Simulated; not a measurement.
# FH₃HfO₃: a spread of methods and bases, part 2 of 2

Gaussian basis; the settings change from run to run.

## Step 9: SVWN5/def2-TZVPP

The input, in.yaml:

```yaml
crystal:
  periodic: [false, false, false]
  atoms:
    - {symbol: O, position_ang: [-1.097425, 1.332870, 0.637697]}
    - {symbol: Hf, position_ang: [0.077494, 0.153352, -0.325132]}
    - {symbol: O, position_ang: [1.724267, -0.092027, 0.637525]}
    - {symbol: O, position_ang: [-0.777735, -1.539881, -0.641920]}
    - {symbol: F, position_ang: [0.482590, 0.955739, -2.025412]}
    - {symbol: H, position_ang: [-1.435557, 1.926445, 1.299056]}
    - {symbol: H, position_ang: [2.457479, -0.506113, 1.079107]}
    - {symbol: H, position_ang: [-1.431114, -2.230385, -0.660922]}
basis:
  gaussian: {orbitals: def2-TZVPP}
hamiltonian: {xc: {name: SVWN5}}
output: {forces: true}
```

Command:

```
$ dft run in.yaml --threads 4 --pin off --events-out ev --progress --plain --max-ram 10444MiB
```

Standard output:

```text
Functional definition: SVWN5
  name "SVWN5"
  cite "Dirac, Proc. Camb. Phil. Soc. 26, 376 (1930) doi:10.1017/S0305004100016108"
  cite "Slater, Phys. Rev. 81, 385 (1951) doi:10.1103/PhysRev.81.385"
  cite "Vosko, Wilk & Nusair, Can. J. Phys. 58, 1200 (1980) doi:10.1139/p80-159"
  exchange = slater_x
  correlation = vwn5_c
1144 factors; their error is unknown
mean field evaluation 1: about -10139.4033 eV, gradient 1.2e2 eV
mean field evaluation 2: about -9971.3796 eV, gradient 3.1e2 eV
mean field evaluation 4: about -10160.8025 eV, gradient 2.7e1 eV
mean field evaluation 8: about -10161.9187 eV, gradient 1.2e-1 eV
mean field evaluation 16: about -10161.9115 eV, gradient 2.4e-3 eV
mean field -10161.91153270 eV, -373.4433608356 hartree, gradient 2.8e-5 eV, S^2 0.000000; 0 other end points of the search recorded, 0 dependent functions left out
the calculation of the forces begins
reference -10161.91157652 eV, -373.4433624462 hartree; 24, 24 occupied and 198, 198 virtual orbitals, 1144 factors
Total energy: -10161.91157652 eV, -373.4433624462 hartree
Atom 0 at    -1.097425     1.332870     0.637697 Å, force     0.375776    -0.542821    -0.563063 eV/Å
Atom 1 at     0.077494     0.153352    -0.325132 Å, force     0.009805     0.020659    -0.042788 eV/Å
Atom 2 at     1.724267    -0.092027     0.637525 Å, force    -0.696006     0.305426    -0.418317 eV/Å
Atom 3 at    -0.777735    -1.539881    -0.641920 Å, force     0.542213     0.675639     0.051272 eV/Å
Atom 4 at     0.482590     0.955739    -2.025412 Å, force    -0.060294    -0.119638     0.253390 eV/Å
Atom 5 at    -1.435557     1.926445     1.299056 Å, force    -0.221411     0.387105     0.436506 eV/Å
Atom 6 at     2.457479    -0.506113     1.079107 Å, force     0.478997    -0.273273     0.292021 eV/Å
Atom 7 at    -1.431114    -2.230385    -0.660922 Å, force    -0.429080    -0.453098    -0.009021 eV/Å
Dipole moment:    -0.134520    -0.266292     0.564661 e Å
```

Wall time 1.2 s (4 threads of Arm Neoverse V2, shared host).

Largest force 0.868 eV/Å, dipole 3.07 D.

## Step 10: wB97X/def2-TZVP

in.yaml: that of step 9 with these lines changed.

```diff
@@ -12,4 +12,4 @@
 basis:
-  gaussian: {orbitals: def2-TZVPP}
-hamiltonian: {xc: {name: SVWN5}}
+  gaussian: {orbitals: def2-TZVP}
+hamiltonian: {xc: {name: wB97X}}
 output: {forces: true}
```

Launched as before.

Standard output:

```text
Functional definition: wB97X
  name "wB97X"
  cite "Chai & Head-Gordon, J. Chem. Phys. 128, 084106 (2008) doi:10.1063/1.2834918"
  cite "Becke, J. Chem. Phys. 107, 8554 (1997) doi:10.1063/1.475007"
  parameter omega = 0.3/bohr
  parameter cx = 0.157706
  parameter cx1 = 0.726479
  parameter cx2 = 1.04760
  parameter cx3 = -5.70635
  parameter cx4 = 13.2794
  parameter css1 = -4.33879
  parameter css2 = 18.2308
  parameter css3 = -31.7430
  parameter css4 = 17.2901
  parameter cos1 = 2.37031
  parameter cos2 = -11.3995
  parameter cos3 = 6.58405
  parameter cos4 = -3.78132
  # The coefficients of nought are those of the uniform gas.
  exchange = spin_sum(e_x_unif_sr(omega)*poly(b97_u_x, 1 - cx, cx1, cx2, cx3, cx4)) + cx*exact_x_sr(omega)
      + exact_x_lr(omega)
  correlation = spin_sum(e_c_pw_same_spin*poly(b97_u_same, 1, css1, css2, css3, css4))
      + integral(e_c_pw_opposite_spin*poly(b97_u_opposite, 1, cos1, cos2, cos3, cos4))
1099 factors; their error is unknown
251 factors; integrals over basis functions are off by at most 6.2e-6 eV
mean field evaluation 1: about -10209.1173 eV, gradient 9.8e1 eV
mean field evaluation 2: about -10199.5403 eV, gradient 1.3e2 eV
mean field evaluation 4: about -10224.0069 eV, gradient 1.7e0 eV
mean field evaluation 8: about -10224.0253 eV, gradient 4.5e-1 eV
mean field evaluation 16: about -10224.0255 eV, gradient 2.6e-5 eV
mean field -10224.02546918 eV, -375.7260058991 hartree, gradient 2.6e-5 eV, S^2 0.000000; 0 other end points of the search recorded, 0 dependent functions left out
the calculation of the forces begins
reference -10224.02543284 eV, -375.7260045635 hartree; 24, 24 occupied and 158, 158 virtual orbitals, 1099 factors
Total energy: -10224.02543284 eV, -375.7260045635 hartree
Atom 0 at    -1.097425     1.332870     0.637697 Å, force    -0.137531     0.188536     0.193234 eV/Å
Atom 1 at     0.077494     0.153352    -0.325132 Å, force     0.012312     0.024869    -0.052470 eV/Å
Atom 2 at     1.724267    -0.092027     0.637525 Å, force     0.244570    -0.100304     0.148106 eV/Å
Atom 3 at    -0.777735    -1.539881    -0.641920 Å, force    -0.183619    -0.239946    -0.019406 eV/Å
Atom 4 at     0.482590     0.955739    -2.025412 Å, force     0.044800     0.088637    -0.187883 eV/Å
Atom 5 at    -1.435557     1.926445     1.299056 Å, force    -0.012518    -0.024290    -0.049047 eV/Å
Atom 6 at     2.457479    -0.506113     1.079107 Å, force    -0.020318     0.049955    -0.015958 eV/Å
Atom 7 at    -1.431114    -2.230385    -0.660922 Å, force     0.052305     0.012543    -0.016577 eV/Å
Dipole moment:    -0.138465    -0.274111     0.581245 e Å
```

It took 4.4 s on 4 threads of Arm Neoverse V2, shared host; peak memory 0.51 GiB.

Largest force 0.303 eV/Å, dipole 3.16 D.

## Step 11: The runs in one table

```csv
level,charge,multiplicity,geometry,functions,energy (eV),time
RPBE/def2-TZVPP,0,1,relaxed,222,-10226.352,9 s
B3LYP5/def2-TZVPD,0,1,"relaxed, point charge",230,-10221.445,7 s
B3LYP5/def2-mTZVP,0,1,shaken,136,-10219.176,1.6 s
rPW86-PBE/def2-SVP,1,2,relaxed,103,-10222.465,18 s
PBE-QIDH/def2-TZVPP,1,2,shaken,222,-10201.023,40 s
wB97X-V/def2-SVP,-1,2,relaxed,103,-10208.847,12 s
PBE-QIDH/ANO-RCC-VTZP,0,1,relaxed,266,-419172.362,51 s
SVWN5/def2-TZVPP,0,1,relaxed,222,-10161.912,1.2 s
wB97X/def2-TZVP,0,1,relaxed,182,-10224.025,4.4 s
```

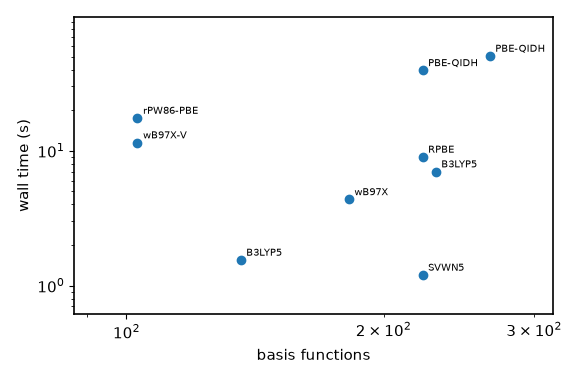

Wall time against the number of basis functions (shared host).

## Step 12: Results

The summary covers parts 1 to 2.

| quantity | value |
| --- | --- |
| runs | 9 |
| quickest | SVWN5/def2-TZVPP, 1.2 s |
| slowest | PBE-QIDH/ANO-RCC-VTZP, 51 s |
| spread of total energies, same state and geometry | 409010.5 eV |
| dipole, same state and geometry | 2.94 to 3.16 D |

In words: PBE-QIDH/ANO-RCC-VTZP took 42 times as long as SVWN5/def2-TZVPP. The jobs differ in tasks and options as well as level. The totals spread over 409010 eV; they can't be compared across methods or bases. Some of these runs are scalar-relativistic and others not, which shifts the totals of all-electron atoms past neon by eV; core potentials, where a basis has them, take the core out of the total altogether. At the PBE0-D4/def2-TZVP geometry and in the same state, runs without warnings or point charges leave forces up to 0.87 eV/Å (SVWN5/def2-TZVPP), against 7.0 eV/Å where the atoms were moved. At that geometry and state the dipole changes by 7 % between the lowest and highest value.
